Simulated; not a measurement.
# BaZrO3 (I4/mcm): the host for defect calculations, part 2 of 2

Aim: the runs on the perfect crystal BaZrO3 (I4/mcm) that a defect calculation needs first.

Plane-wave PAW DFT, PBEsol; relaxation of the host's cell and atoms (the session's first sound run).

So far. Step 3 (Dielectric tensors of the host): The principal values of the electronic dielectric tensor are 4.93, 4.93 and 4.98. The principal values of the static dielectric tensor are 52.85, 57.05 and 57.05.

## 4. Defect free supercell on its symmetric sites

This step: plane-wave PAW DFT, PBEsol; single point of the defect-free supercell.

System of this step: BaZrO3 (I4/mcm). The cell holds 120 atoms: 24 Ba, 24 Zr and 72 O. Its edges and angles: a = 11.823 Å, b = 11.823 Å, c = 17.734 Å, α = 120.2°, β = 120.2°, γ = 89.7°.

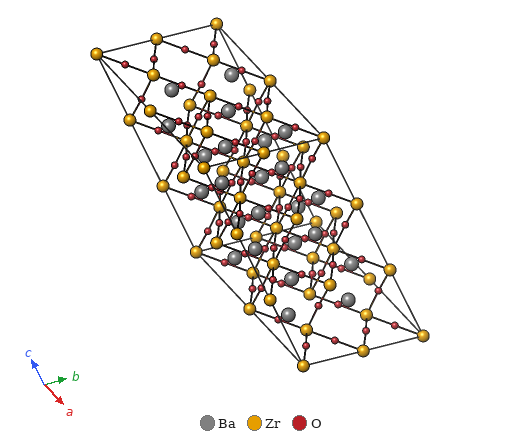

The cell of this step (barium grey, zirconium orange, oxygen red). Bonds to atoms that aren't drawn are left out. Some periodic images of atoms are drawn too.

pristine.point/input.yaml

```yaml
crystal:
  lattice:
    - [-5.8971739678, 5.8971739678, 8.3802490103]
    - [5.8971739678, -5.8971739678, 8.3802490103]
    - [8.8457609517, 8.8457609517, -12.5703735154]
  atoms:
    - { symbol: Ba, position: [0.375, 0.125, 0.1666666667] }
    - { symbol: Ba, position: [0.125, 0.375, 0.1666666667] }
    - { symbol: Zr, position: [0.0, 0.0, 0.0] }
    - { symbol: Zr, position: [0.25, 0.25, 0.0] }
    - { symbol: O, position: [0.375, 0.375, 0.0] }
    - { symbol: O, position: [0.125, 0.125, 0.0] }
    - { symbol: O, position: [0.1130280544, 0.3630280544, 0.3173707391] }
    - { symbol: O, position: [0.3869719456, 0.1369719456, 0.0159625942] }
    - { symbol: O, position: [0.3630280544, 0.3869719456, 0.1666666667] }
    - { symbol: O, position: [0.1369719456, 0.1130280544, 0.1666666667] }
    - { symbol: Ba, position: [0.375, 0.125, 0.5] }
    - { symbol: Ba, position: [0.125, 0.375, 0.5] }
    - { symbol: Zr, position: [0.0, 0.0, 0.3333333333] }
    - { symbol: Zr, position: [0.25, 0.25, 0.3333333333] }
    - { symbol: O, position: [0.375, 0.375, 0.3333333333] }
    - { symbol: O, position: [0.125, 0.125, 0.3333333333] }
    - { symbol: O, position: [0.1130280544, 0.3630280544, 0.6507040725] }
    - { symbol: O, position: [0.3869719456, 0.1369719456, 0.3492959275] }
    - { symbol: O, position: [0.3630280544, 0.3869719456, 0.5] }
    - { symbol: O, position: [0.1369719456, 0.1130280544, 0.5] }
    - { symbol: Ba, position: [0.375, 0.125, 0.8333333333] }
    - { symbol: Ba, position: [0.125, 0.375, 0.8333333333] }
    - { symbol: Zr, position: [0.0, 0.0, 0.6666666667] }
    - { symbol: Zr, position: [0.25, 0.25, 0.6666666667] }
    - { symbol: O, position: [0.375, 0.375, 0.6666666667] }
    - { symbol: O, position: [0.125, 0.125, 0.6666666667] }
    - { symbol: O, position: [0.1130280544, 0.3630280544, 0.9840374058] }
    - { symbol: O, position: [0.3869719456, 0.1369719456, 0.6826292609] }
    - { symbol: O, position: [0.3630280544, 0.3869719456, 0.8333333333] }
    - { symbol: O, position: [0.1369719456, 0.1130280544, 0.8333333333] }
[... 84 atom lines left out ...]
    - { symbol: O, position: [0.875, 0.875, 0.6666666667] }
    - { symbol: O, position: [0.625, 0.625, 0.6666666667] }
    - { symbol: O, position: [0.6130280544, 0.8630280544, 0.9840374058] }
    - { symbol: O, position: [0.8869719456, 0.6369719456, 0.6826292609] }
    - { symbol: O, position: [0.8630280544, 0.8869719456, 0.8333333333] }
    - { symbol: O, position: [0.6369719456, 0.6130280544, 0.8333333333] }
basis:
  ecutwfc: 420
  xc_grid: 2
hamiltonian:
  xc: pbesol
kpoints:
  mp_grid: { grid: [1, 1, 1] }
scf:
  occupations: { method: fermi_dirac, width: 0.01 }
  max_iter: 80
output:
  forces: true
checkpoint:
  write: "../pristine.point.run"
  compress: false
  write_wavefunctions: false
  write_every: 100000
```

Started as:

```console
dft run input.yaml --threads 32 --pin off --max-ram 84787MiB --backend cuda --events-out ev --progress --plain --runs-dir out --max-vram 78GiB
```

Numbers of over 12 decimals in the logs are rounded to 6 here.

The log of the run:

```text
[...]
device memory: the entry about to start is reckoned to put 5.1 GiB on a device that reports 182.5 GiB free (of which the cap on the GPU budget leaves the run 78.0 GiB)
GPU FFT provider: cuFFT
GPU libraries: cuBLAS 13.8.1, cuFFT 12.4.0, cuSOLVER 12.3.2
GPU matrix products: emulated (plane waves: as basis.precision tells), large ones in fixed point in workspaces of 1.00 GiB
Crystal: 120 atoms, lattice volume = 1748.622 Å³
Basis set: ecut = 420 eV, 34133 PW (Γ), exchange–correlation on 160×160×240 points (8 copies of the dense FFT grid, shifted against one another)
Bands: 600, of which v1, the nominal top of the filled ones, is band 480 counted from 1 (479 counted from 0)
Symmetry: 48 space group operations
[...]
k-points: 1
[...]
GPU buffer pool allocated for 768000 grid points (all kernels)
GPU transforms: local potential and band sums: pruned to the plane-wave sphere, on 80×80×120
[...]
SCF iter   1: F=—  HF=-280391.681695 eV  |Δ(HF+E_count)|=         —  Δρ=1.51e-2  dr2=3.41e0  Hψ=2566
[...]
SCF iter   8: F=-280390.871057 eV  HF=-280390.871057 eV  |Δ(HF+E_count)|=   5.91e-7  Δρ=2.08e-6  dr2=6.78e-8  Hψ=2126
SCF 1 converged in 8 iterations: F = -280390.871057 eV  dr2 = 6.78e-8
[...]
SCF converged after 8 iterations
Free energy (F): -280390.871057 eV
[...]
Internal energy: -280390.871057 eV  (E = F + TS)
E sigma→0 (E₀):  -280390.871057 eV
Fermi energy:    11.363895 eV
[...]
--- Forces (eV/Å), atoms counted from 1 ---
  atom   1  Ba    -0.00092165    -0.00092165     0.00730035
  atom   2  Ba     0.00092165     0.00092165    -0.00730035
  atom   3  Zr    -0.00000000    -0.00000000     0.00000000
  atom   4  Zr    -0.00000000    -0.00000000    -0.00000000
  atom   5  O     -0.00023870     0.00023870     0.00000000
  atom   6  O      0.00023870    -0.00023870     0.00000000
  [... 114 more lines of this table ...]
  max |Σ_I F_I| component: 7.63e-17 eV/Å
```

Elapsed: 1.3 s, on 1 × NVIDIA GB200 with 32 threads of Arm Neoverse V2, shared host; peak memory 1.4 GiB; 4.8 s of CPU time.

## 5. Defect free supercell relaxed from displaced atoms

This step: plane-wave PAW DFT, PBEsol; relaxation of the defect-free supercell from random displacements, a test of the host's stability.

pristine.rattled/input.yaml, as its differences from pristine.point/input.yaml of step 4:

```diff
@@ -55,4 +55,8 @@
   forces: true
+relax:
+  f_tol: 0.015
+  max_steps: 120
+  random_displacement: { amplitude: 0.06, seed: 1522 }
 checkpoint:
-  write: "../pristine.point.run"
+  write: "../pristine.rattled.run"
   compress: false
```

The log of the run:

```text
[...]
GPU FFT provider: cuFFT
GPU libraries: cuBLAS 13.8.1, cuFFT 12.4.0, cuSOLVER 12.3.2
[...]
Crystal: 120 atoms, lattice volume = 1748.622 Å³
Basis set: ecut = 420 eV, 34133 PW (Γ), exchange–correlation on 160×160×240 points (8 copies of the dense FFT grid, shifted against one another)
Bands: 600, of which v1, the nominal top of the filled ones, is band 480 counted from 1 (479 counted from 0)
Symmetry: 1 space group operations
k-points: 1
[...]
GPU buffer pool allocated for 768000 grid points (all kernels)
[...]
SCF iter   1: F=—  HF=-280389.233405 eV  |Δ(HF+E_count)|=         —  Δρ=1.52e-2  dr2=3.41e0  Hψ=2562
[...]
SCF iter   7: F=-280388.412179 eV  HF=-280388.412182 eV  |Δ(HF+E_count)|=   9.09e-6  Δρ=1.66e-5  dr2=4.25e-6  Hψ=2041
SCF 1 converged in 7 iterations: F = -280388.412179 eV  dr2 = 4.25e-6
[...]
relax step   1: F+E_penalty+E_count = -280388.41217925 eV  Δ(F+E_penalty+E_count) = +0.000e0 eV  max|allowed force component| = 2.120e0 eV/Å  Δτ_max = 0.0000 Å  (7 SCF iters, dr2 threshold 5.63e-6 eV, accepted)
[...]
relax step   2: F+E_penalty+E_count = -280390.18456214 eV  Δ(F+E_penalty+E_count) = -1.772e0 eV  max|allowed force component| = 8.840e-1 eV/Å  Δτ_max = 0.1950 Å  (7 SCF iters, dr2 threshold 1.00e-4 eV, accepted)
relax step   3: F+E_penalty+E_count = -280390.87991108 eV  Δ(F+E_penalty+E_count) = -6.953e-1 eV  max|allowed force component| = 2.895e-2 eV/Å  Δτ_max = 0.1673 Å  (7 SCF iters, dr2 threshold 4.88e-5 eV, accepted)
relax step   4: F+E_penalty+E_count = -280390.87991228 eV  Δ(F+E_penalty+E_count) = -1.205e-6 eV  max|allowed force component| = 2.898e-2 eV/Å  Δτ_max = 0.0000 Å  (4 SCF iters, accepted)
relax step   5: F+E_penalty+E_count = -280390.88310014 eV  Δ(F+E_penalty+E_count) = -3.188e-3 eV  max|allowed force component| = 2.761e-2 eV/Å  Δτ_max = 0.0115 Å  (7 SCF iters, accepted)
relax step   6: F+E_penalty+E_count = -280390.88557813 eV  Δ(F+E_penalty+E_count) = -2.478e-3 eV  max|allowed force component| = 1.458e-2 eV/Å  Δτ_max = 0.0227 Å  (7 SCF iters, dr2 threshold 6.92e-7 eV, accepted)
[...]
SCF iter   2: F=-280390.885578 eV  HF=-280390.885578 eV  |Δ(HF+E_count)|=   6.52e-5  Δρ=1.20e-6  dr2=2.59e-8  Hψ=1997
SCF 7 converged in 2 iterations: F = -280390.885578 eV  dr2 = 2.59e-8
relax step   7: F+E_penalty+E_count = -280390.88557814 eV  Δ(F+E_penalty+E_count) = -4.773e-9 eV  max|allowed force component| = 1.458e-2 eV/Å  Δτ_max = 0.0000 Å  (2 SCF iters, accepted)
SCF converged after 2 iterations
Free energy (F): -280390.885578 eV
[...]
Internal energy: -280390.885578 eV  (E = F + TS)
E sigma→0 (E₀):  -280390.885578 eV
Fermi energy:    11.352838 eV
[...]
--- Forces (eV/Å), atoms counted from 1 ---
  atom   1  Ba     0.00209877    -0.00047077     0.00147027
  atom   2  Ba     0.00232726    -0.00190604    -0.00093222
  atom   3  Zr    -0.00573337    -0.00652390     0.00051924
  atom   4  Zr     0.00873131    -0.00637080     0.00577000
  atom   5  O      0.00041733     0.00020322    -0.00286556
  atom   6  O     -0.00055964     0.00013568     0.00017692
  [... 114 more lines of this table ...]
  max |Σ_I F_I| component: 2.78e-5 eV/Å
--- Relaxed structure (7 steps of the walk, 7 accepted, 0 SCFs on fresh bases) ---
  F+E_penalty+E_count = -280390.88557814 eV   max|allowed force component| = 1.458e-2 eV/Å
  atoms:
    - { symbol: Ba, position: [0.375229, 0.125714, 0.167040] }
    - { symbol: Ba, position: [0.125235, 0.375700, 0.167132] }
    - { symbol: Zr, position: [0.000243, 0.000747, 0.000450] }
    - { symbol: Zr, position: [0.250228, 0.250666, 0.000410] }
    - { symbol: O, position: [0.374988, 0.375537, 0.000148] }
    - { symbol: O, position: [0.125714, 0.125732, 0.000768] }
  [... 114 more lines of this table ...]
```

Run time: 5.4 s. Hardware: 1 × NVIDIA GB200 with 32 threads; peak memory 1.4 GiB; 25 s of CPU time.

The steps of the relaxation:

| step | energy less that of the first step (eV) | largest force component (eV/Å) |
| --- | --- | --- |
| 1 | 0.0000 | 2.1200 |
| 2 | -1.7724 | 0.8840 |
| 3 | -2.4677 | 0.0289 |
| 4 | -2.4677 | 0.0290 |
| 5 | -2.4709 | 0.0276 |
| 6 | -2.4734 | 0.0146 |
| 7 | -2.4734 | 0.0146 |

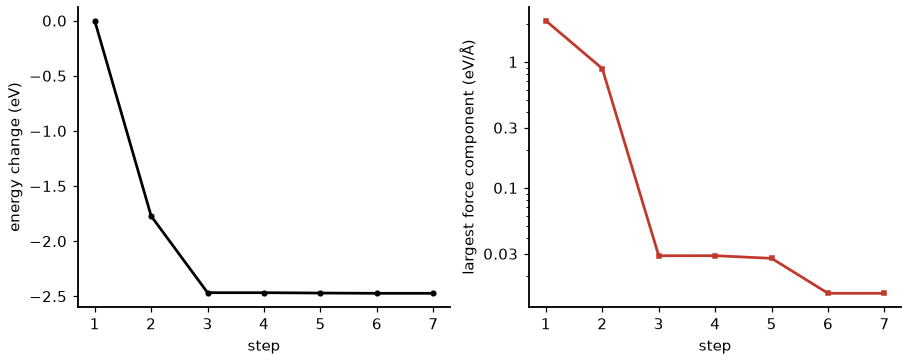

Energy and largest force along the relaxation.

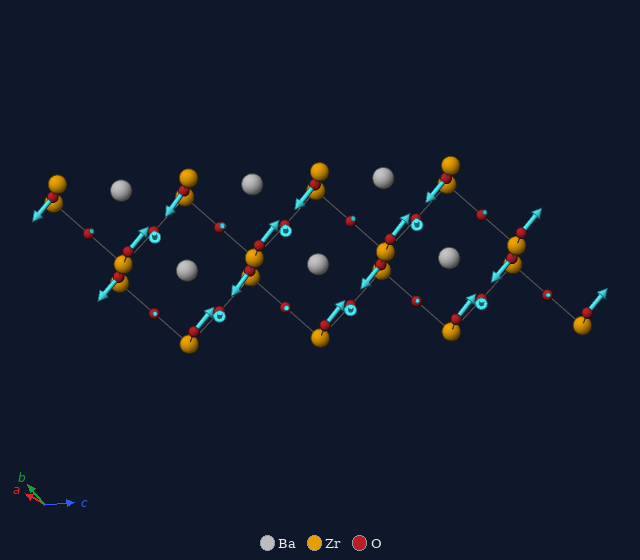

Displacements in the relaxation from the typed sites, exaggerated, the mean shift taken out; the longest in the cell stands for 0.04 Å. Drawn is a slice 4 Å thick, seen at a slant to the bc plane.

The atoms that moved most (Å, from the sites as typed, ahead of the random displacement, the mean shift of all atoms taken out):

| atom | dx | dy | dz | length |
| --- | --- | --- | --- | --- |
| O107 | -0.026 | -0.027 | -0.003 | 0.038 |
| O58 | 0.026 | 0.027 | 0.003 | 0.038 |
| O88 | 0.026 | 0.026 | 0.003 | 0.038 |
| O28 | 0.026 | 0.027 | 0.003 | 0.038 |
| O48 | 0.026 | 0.027 | 0.003 | 0.038 |
| O37 | -0.026 | -0.026 | -0.004 | 0.038 |
| O108 | 0.026 | 0.027 | 0.003 | 0.038 |
| O78 | 0.026 | 0.027 | 0.002 | 0.038 |

The relaxation ends 21 meV an atom lower than the displaced start, with a largest force component of 0.015 eV/Å.

## 6. What came out

* primitive cell vectors, lengths: 5.911, 5.911, 5.911 Å
* electronic dielectric constant: principal values (4.93, 4.93, 4.98)
* static dielectric constant: principal values (52.85, 57.05, 57.05)
* gap on the k-mesh of the response run (PBEsol): 3.26 eV
* symmetric supercell less the displaced and relaxed one: 0.015 eV

**Reading.** Step 5: The energy fell by 2.473 eV from the randomly displaced start; against the sites as typed, O107 ends farthest off, by 0.04 Å, once the mean shift is taken out. The displaced cell ends a little lower than the symmetric single point, which was not relaxed at these k-points, and keeps its space group, so no other structure shows. The k-mesh can miss the band edges, so this gap is an upper bound at this level. All at zero temperature.

[Logs are printed without paths, hosts, clocks, repeated set-up lines and the standing remarks that a program may print on its own settings, such as how far it seeks lower states.]

[Hosts, paths, dates, database ids (printed as entryN), source tags and the programs' standing remarks are cut or masked in the printed files.]

[Runs of the host that timed out are not shown.]

[For some hosts the program warned that the k-mesh of the response run may be too coarse for force constants and the static dielectric constant; such warnings are not always shown.]
